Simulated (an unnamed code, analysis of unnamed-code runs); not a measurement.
# Charge state −2 of Zn_S in Al2ZnS4 (Fd-3m), part 2 of 2

Aim: the structure, spin and electronic states of Zn_S in Al2ZnS4 (Fd-3m) with charge −2. The model is a cell of 56 host atoms with 1 S taken out and 1 Zn put in.

unnamed code; plane-wave PAW DFT, PBEsol; relaxation and single points of a defect supercell at fixed charge in a uniform background.

So far: Set-up; Geometry, PBEsol.

### Step 2. Geometry, PBEsol (continued)

Level of this step: plane-wave PAW DFT, PBEsol; relaxation of all atoms of a defect supercell at fixed charge in a uniform background; PAW set soft_1 (unnamed code).

The steps of the relaxation (22 of 24):

```csv
step,energy less that of the first step (eV),largest force component (eV/Å)
1,0.0000,1.4745
2,-0.8365,0.7507
3,-1.1404,0.2232
4,-0.8974,0.5080
5,-1.1916,0.0430
6,-1.1955,0.0472
8,-1.2057,0.0822
9,-1.2137,0.1228
10,-1.2183,0.1644
11,-1.2370,0.0988
12,-1.2515,0.0530
13,-1.2473,0.1127
14,-1.2598,0.0338
15,-1.2588,0.0592
16,-1.2615,0.0214
17,-1.2621,0.0155
19,-1.2644,0.0233
20,-1.2663,0.0358
21,-1.2672,0.0285
22,-1.2680,0.0156
23,-1.2684,0.0173
24,-1.2687,0.0064
```

Relaxation steps 4, 13, 15 were tried and not accepted.

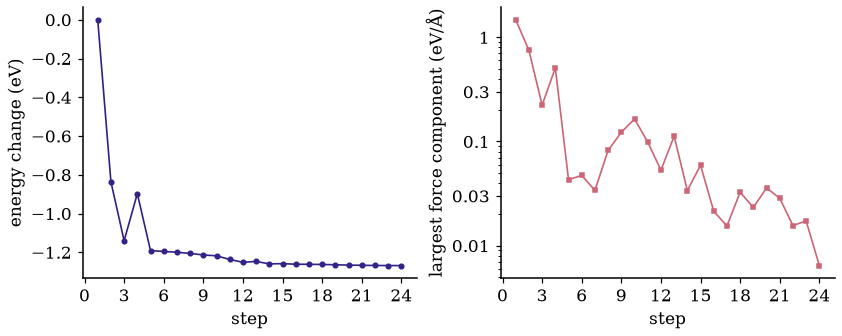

Energy and largest force along the relaxation.

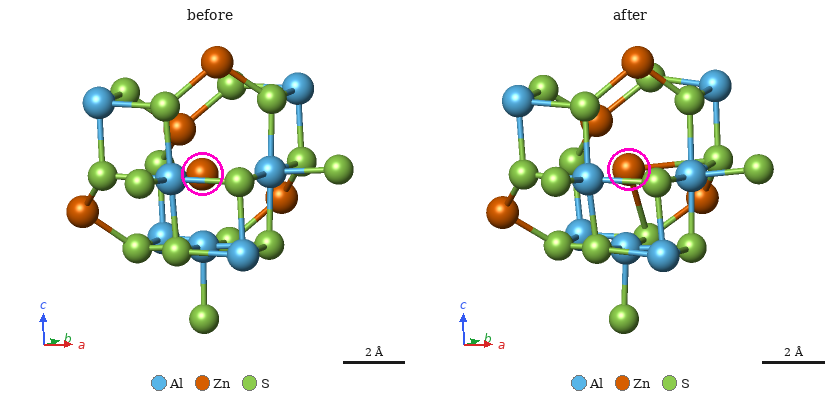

Before and after: the atoms that start within 5 Å of the centre. Zn26, which moves most, is ringed if it is among them.

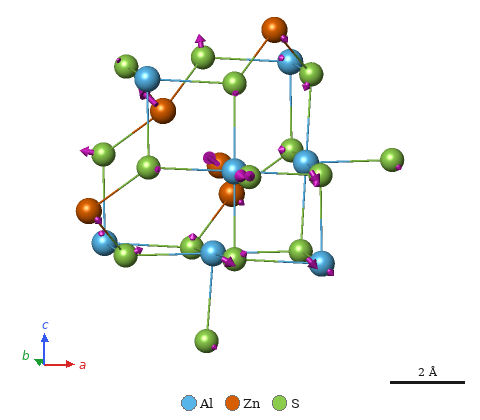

Displacements in the relaxation from the typed sites near the centre, exaggerated, the mean shift taken out; the longest in the cell stands for 0.63 Å.

The atoms that moved most (Å, from the sites as typed, ahead of the random displacement, the mean shift of all atoms taken out):

```csv
atom,dx,dy,dz,length
Zn26,-0.013,0.626,0.037,0.627
Zn18,-0.191,0.277,0.191,0.387
Al1,0.036,-0.249,-0.035,0.254
Al12,0.095,-0.104,-0.171,0.222
Al6,0.168,-0.095,-0.092,0.214
S56,0.130,-0.066,-0.137,0.200
S34,-0.029,0.038,0.180,0.186
S50,-0.180,0.033,0.027,0.185
```

The largest force component ends at 0.0064 eV/Å, within the tolerance of 0.01 eV/Å. The energy fell by 1.27 eV, counted from the randomly displaced start.

Neighbours of Zn26 at the end:

```csv
atom,distance (Å)
Zn18,2.344
Al12,2.594
Al6,2.611
S44,3.031
S30,3.051
Al1,3.278
S48,3.437
S46,3.468
S34,3.506
S50,3.522
```

### Step 3. Single point

Defect states can disperse in a cell of this size, so the energy is taken again at a 2×2×2 shifted mesh, on the relaxed structure. This run also reports how far each state near the gap is spread.

The sampling is now a 2×2×2 shifted mesh.

File qm2.point/input.yaml:

```yaml
crystal:
  checkpoint: "../qm2.relax_smeared.run"
  host: checkpoint
total_charge: -2
basis:
  ecutwfc: 420
  xc_grid: 2
hamiltonian:
  xc: pbesol
  pseudopotentials: { kind: paw, paw: { folder: soft_1 }, xc_functional: pbe }
kpoints:
  mp_grid: { grid: [2, 2, 2], shift: [0.5, 0.5, 0.5] }
scf:
  occupations: { method: fermi_dirac, width: 0.01 }
  max_iter: 100
output:
  forces: true
  eigenvalues: true
  charged_corrections:
    epsilon: 6.54
    static_epsilon: 11.03
    defect_position: [0.384074, 0.615926, 0.615926]
  eigenstates: { localisation: true }
  populations: true
  band_densities: [{ bands: [v1, v1] }, { bands: [c1, c1] }]
  write_density: true
  write_potential: true
  volumetric_format: npy
checkpoint:
  read: "../qm2.relax_smeared.run"
  write: "../qm2.point.run"
  compress: false
  write_wavefunctions: false
  write_every: 100000
```

Command:

```sh
$ dft run input.yaml --threads 4 --pin off --max-ram 7536MiB --backend cpu --events-out ev --progress --plain --runs-dir out
```

Numbers of over 12 decimals in the logs are rounded to 6 here.

The log of the run:

```text
[...]
crystal.checkpoint: the structure is that of <dir>, a `relax` run, at its step 24: its result, under pbesol at a charge of -2 e; 56 atoms read, 0 with a starting moment; crystal.structure_sha256 for this input is
[...]
Crystal: 56 atoms, lattice volume = 992.076 Å³
Basis set: ecut = 420 eV, 19381 PW (Γ), exchange–correlation on 144×144×144 points (8 copies of the dense FFT grid, shifted against one another)
Bands: 228, of which v1, the nominal top of the filled ones, is band 172 counted from 1 (171 counted from 0)
Symmetry: 1 space group operations
[...]
k-points: 4 of 8 (time reversal used)
[...]
Stability of the state it starts from, as read at its close in the unpolarized treatment: not read negative (Ritz values of 1 − χ₀K, real part plus size of imaginary part, from 1.1 to 1.8, by its mixing steps under no symmetry)
[...]
iter 1 solved again at ethr=3.74e-4 eV; its pass at ethr=3.10e-3 eV (dr2=1.29e0 eV) is discarded
[...]
SCF iter  10: F=-65389.669788 eV  HF=-65389.669788 eV  |F-HF|=2.58e-8  |Δ(HF+E_count)|=   1.03e-7  Δρ=2.49e-6  dr2=4.82e-8  ethr=2.91e-11  ⟨swp⟩=21.8  Hψ=9005  notcnv=0
SCF 1 converged in 10 iterations: F = -65389.669788 eV  dr2 = 4.82e-8
[...]
SCF converged after 10 iterations
Free energy (F): -65389.669788 eV
[...]
Internal energy: -65389.667801 eV  (E = F + TS)
E sigma→0 (E₀):  -65389.668795 eV
Entropy (-TS):   -0.001987 eV (-0.035 meV/atom)
Fermi energy:    8.977822 eV
[...]
--- Forces (eV/Å), atoms counted from 1 ---
  atom   1  Al    -0.00218837     0.22021099    -0.00173481
  atom   2  Al    -0.02948644     0.09983758     0.08355874
  [... 3 atoms left out ...]
  atom   6  Al    -0.00665802     0.07316361     0.47367892
  [... 5 atoms left out ...]
  atom  12  Al    -0.46569251     0.07535103    -0.00027848
  [... 5 atoms left out ...]
  atom  18  Zn     0.40774532    -0.47415870    -0.39926504
  [... 7 atoms left out ...]
  atom  26  Zn    -0.00954462    -0.33794997    -0.02176929
  [... 6 atoms left out ...]
  atom  33  S     -0.17975303    -0.16192717    -0.30360293
  [... 10 atoms left out ...]
  atom  44  S      0.20643328     0.10750719    -0.00331077
  [... 1 atom left out ...]
  atom  46  S     -0.20589614     0.02090142    -0.21639253
  [... 1 atom left out ...]
  atom  48  S      0.20639954     0.02070200     0.19720294
  [... 2 atoms left out ...]
  atom  51  S      0.30775558    -0.13565374     0.17588466
  [... 5 atoms left out ...]
  max |Σ_I F_I| component: 5.27e-5 eV/Å
--- Charged-cell corrections in eV (Makov–Payne, q = -2.000 e, ε = 6.540 of the electrons, 11.030 with the ions) ---
[...]
E_corr1          = +1.252739  (monopole, q²α_M/2εL)
  F Makov-Payne    = n/a  (the rows are of the electrons' constant alone; dft place-levels tells what screens the charge)
[...]
--- Band table (eV) ---
[...]
[... further k-points left out ...]
--- Löwdin populations: 56 sites ---
  site symbol       q [e]
     0     Al      2.6115
     1     Al      2.6057
  [... 3 atoms left out ...]
     5     Al      2.9067
  [... 5 atoms left out ...]
    11     Al      2.9177
  [... 5 atoms left out ...]
    17     Zn     10.9449
  [... 7 atoms left out ...]
    25     Zn     11.3164
  [... 6 atoms left out ...]
    32      S      6.4297
  [... 10 atoms left out ...]
    43      S      6.4762
  [... 1 atom left out ...]
    45      S      6.4737
  [... 1 atom left out ...]
    47      S      6.4746
  [... 2 atoms left out ...]
    50      S      6.4308
  [... 5 atoms left out ...]
  spilling = 0.012630 (of n_electrons = 344.000000)
--- Band densities, each state counted as filled ---
  window                                       electrons  max residual (eV)  cut levels
  bands: [v1, v1]                               2.000000             2.7e-9           0
  bands: [c1, c1]                               2.000000             1.5e-4           0
```

Elapsed: 91 s, on 4 threads of Arm Neoverse V1, shared host; peak memory 4 GiB.

In the SCF lines HF is the Harris–Foulkes energy and dr2 the Hartree energy of the density residual, in eV; the loop may stop once dr2 is under the threshold and the program's other checks hold. Hψ counts applications of the Hamiltonian.

Under PBEsol at a 2×2×2 shifted mesh the largest force component on this structure is 0.47 eV/Å, so it isn't at rest in these settings.

From eigenstates.tsv, first k-point; energies on the run's zero. The participation number counts the atoms that a state is spread over, of 56; bands count from 0.

```csv
spin,band,energy (eV),occupation,participation,largest share on,share
both,166,5.946,2.00,33.4,S40,0.06
both,167,5.995,2.00,35.8,S25,0.05
both,168,6.042,2.00,33.7,S28,0.06
both,169,6.216,2.00,10.8,Zn26,0.27
both,170,8.413,2.00,10.8,Zn26,0.22
both,171,8.899,2.00,35.0,Al12,0.09
both,172,9.017,0.04,51.1,Al13,0.03
both,173,9.150,0.00,33.6,Al1,0.10
both,174,9.275,0.00,30.5,Zn26,0.11
both,175,9.551,0.00,19.3,Zn26,0.14
both,176,9.787,0.00,37.2,Zn21,0.08
```

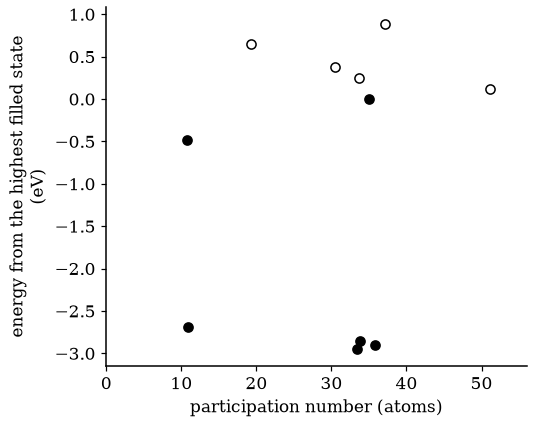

States next to the filling edge at the first k-point: energy against spread. Filled marks are occupied, open marks empty.

Under PBEsol at the first k-point of a 2×2×2 shifted mesh, the highest filled state is spread over 35 of 56 atoms, and the lowest empty one, 0.12 eV above it, is spread over 51 of 56 atoms.

Valence electrons by atom (Löwdin), nearest atoms first, with the excess over far atoms of the same element, which can also hold differences between inequivalent host sites (the log counts sites from 0):

```csv
atom,distance from the centre (Å),electrons,excess
Zn26,0.63,11.316,0.599
Al12,2.50,2.918,0.311
Al6,2.50,2.907,0.300
Al1,2.65,2.611,0.005
Zn18,2.70,10.945,0.227
S33,3.28,6.430,-0.023
S51,3.28,6.431,-0.022
S48,3.42,6.475,0.022
```

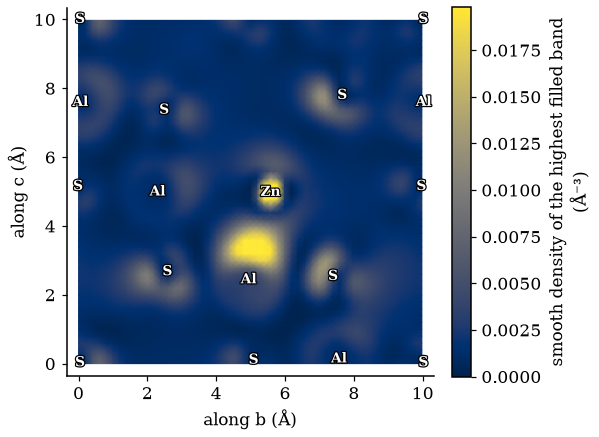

Smooth density of the highest filled band in the bc plane at fractional x = 0.384, through the centre, with atoms of Al and S and Zn within 0.45 Å of it.

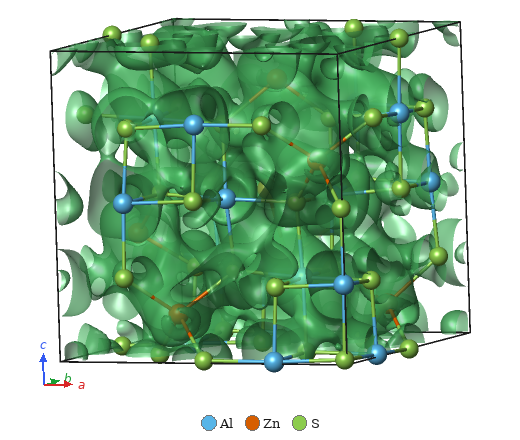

Surface of smooth density of the highest filled band = 0.0019 Å⁻³, which holds about 70 % of the integral of its size. Bonds to atoms that aren't drawn are left out.

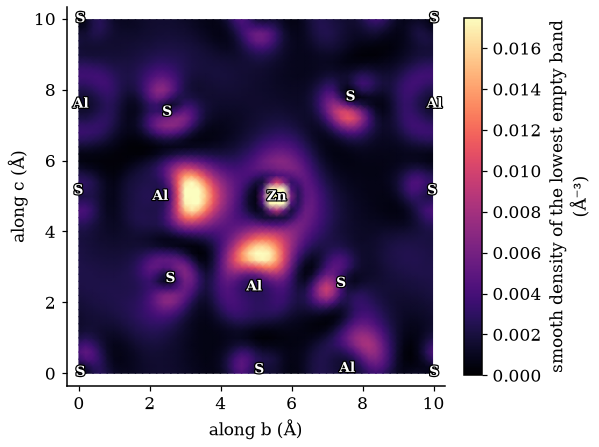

Smooth density of the lowest empty band in the bc plane at fractional x = 0.384, through the centre, with atoms of Al and S and Zn within 0.45 Å of it.

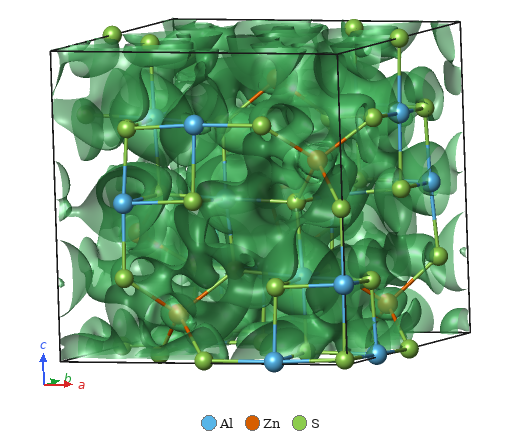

Surface of smooth density of the lowest empty band = 0.0018 Å⁻³, which holds about 70 % of the integral of its size. Bonds to atoms that aren't drawn are left out.

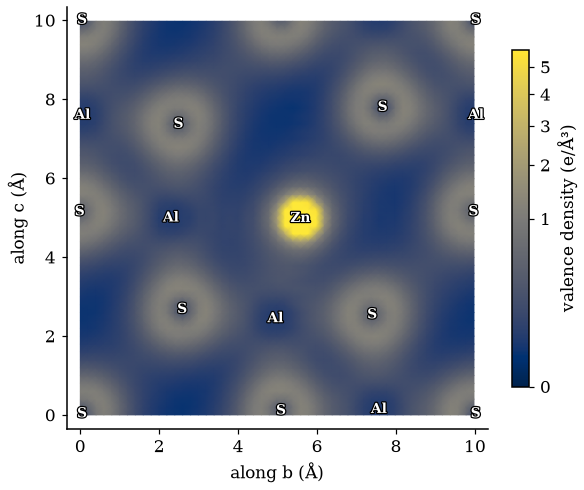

Valence density in the bc plane at fractional x = 0.384, through the centre, with atoms of Al and S and Zn within 0.45 Å of it. It is the smooth field of the valence electrons, not physical close to the nuclei. The colour scale is stretched toward low values.

From the caveats of place-levels on the PBEsol run of this state at a 2×2×2 shifted mesh, each cut to its opening words:

- charge −2: it parts from the run at its places by a charge that spreads by about 3.7 Å along one vector (1.7 Å or more is wide), by its potential at epsilon 6.54, taken [...]
- charge −2: its alignment with the host at atomic sites is doubtful: the mean over the far sites moves by -0.0773 eV from their farther parts to their nearer, more than [...]
- charge −2: the host's ions (past the first shell or, of a walk that freed a part, those that it held) aren't shown at rest: they stand up to 0.215 Å off their sites, 0.23 [...]
- charge −2: its sublattices stand up to 0.1526 Å off the host's, which by the two runs' forces adds about +0.18 eV to its energy against the host's, and moves the band [...]
- charge −2: its displacements don't fall off away from the defect: farther atoms stand 0.051 Å off the host's places

### Step 4. Outcome

```yaml
charge: −2
total_moment: none, the run has no spin polarisation
energy_over_the_lowest_state_of_this_charge_uncorrected: 0.10 eV
energy_gained_in_the_first_finished_relaxation_of_this_state_as_set_up: 1.27 eV, from the randomly displaced start
largest_displacement_from_the_ideal_sites: 0.63 Å
neighbours_of_zn26: Zn 2.34, Al 2.59, Al 2.61, S 3.03, S 3.05, Al 3.28 Å
move_of_zn26_off_its_site: 0.63 Å
highest_filled_state_at_the_first_k_point: spread over 35 of 56 atoms
lowest_empty_state_at_the_first_k_point: 0.12 eV above it, spread over 51 of 56 atoms
```

At charge −2 the cell relaxes by 1.27 eV from its start (a figure that depends in part on that start) in its first finished relaxation; after the last one (PBEsol) atoms stand up to 0.63 Å from the ideal sites; at the first k-point the highest filled state is spread over 35 of 56 atoms and the lowest empty one lies 0.12 eV above it. place-levels (PBEsol) holds charge −2 at 2 μB (lowest) and 0 μB (0.07 eV over the lowest), and puts (−1/−2) at 2.37 eV (with band filling) above the valence top, with a gap of 2.37 eV. Another run of this charge, with another spin or start, lies 0.10 eV lower under PBEsol at a 2×2×2 shifted mesh, a margin that sampling or further relaxation can turn. The energy fell by 1.269 eV from the randomly displaced start; against the sites as typed, Zn26 ends farthest off, by 0.63 Å, once the mean shift is taken out. Zn26 ends 0.63 Å from where it was put, so the defect's name tells the start alone. Keep in mind: PBEsol makes the gap too small and tends to spread out bound carriers; force components of up to 0.47 eV/Å remain in a run at the final settings.

[Logs are printed without paths, hosts, clocks, repeated set-up lines and the standing remarks that a program may print on its own settings, such as how far it seeks lower states.]

[Hosts, paths, dates, database ids (printed as entryN), source tags and the programs' standing remarks are cut or masked in the printed files.]

[A defect's name tells the site on which it was built; relaxed atoms can leave that site.]

[For some hosts the program warned that the k-mesh of the response run may be too coarse for force constants and the static dielectric constant; such warnings are not shown here.]
